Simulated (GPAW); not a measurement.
# PbI₂ with and without local fields

PbI₂ in the trigonal space group P3̄m1, a = 4.555 Å and c = 6.977 Å. GPAW computed the response with PBE, in the random-phase approximation with local fields, on a mesh of 9 × 9 × 5 k-points, with Lorentzian lines of 0.30 eV full width, widened afterwards by a Gaussian of 0.43 eV to dampen the ripples of the k-mesh. The field points along the optic axis.

An outer field makes the electrons answer unevenly within the cell, and that unevenness acts back on them. Leaving it out gives the dashed curve.

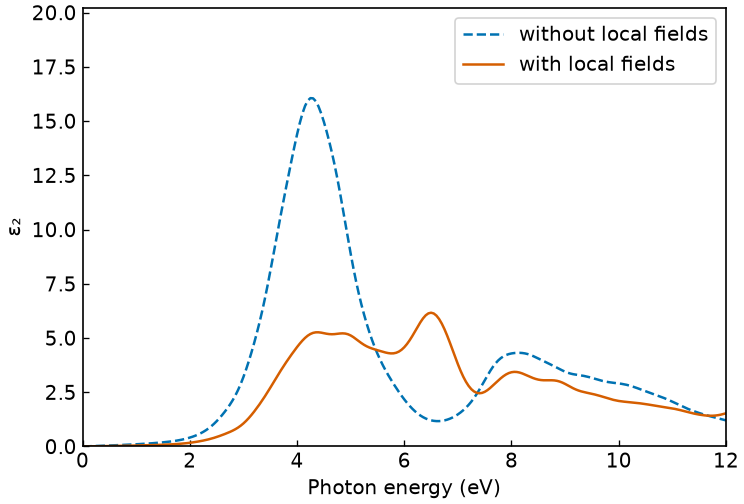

Local fields take the electrons' dielectric constant ε∞ from 6.88 to 4.61, a change of −32.9 %. Over the range shown they shrink the area under ε₂ by 31 %.

Weak waves in the curves can still stem from the k-mesh. Excitons are missing, so measured absorption is stronger near its onset. PBE as a rule gives too small a gap, while the missing spin–orbit coupling, sizeable for Pb and I, as a rule widens it.

Measured cost of this study's runs, whether or not they are used above (GPAW, PBE, PbI2, 3 atoms, cutoff 500 eV), all on 1 thread of Arm Neoverse V1, shared host:

| run | k-mesh | local-field cutoff | wall time |
| --- | --- | --- | --- |
| SCF | 6×6×4 | – | 20 s |
| states at fixed density | 9×9×5 | – | 14 min |
| dielectric function | 9×9×5 | 50 eV | 59 s |

Each time is that of one step. Some steps read the files of earlier runs, which need not all be listed here.
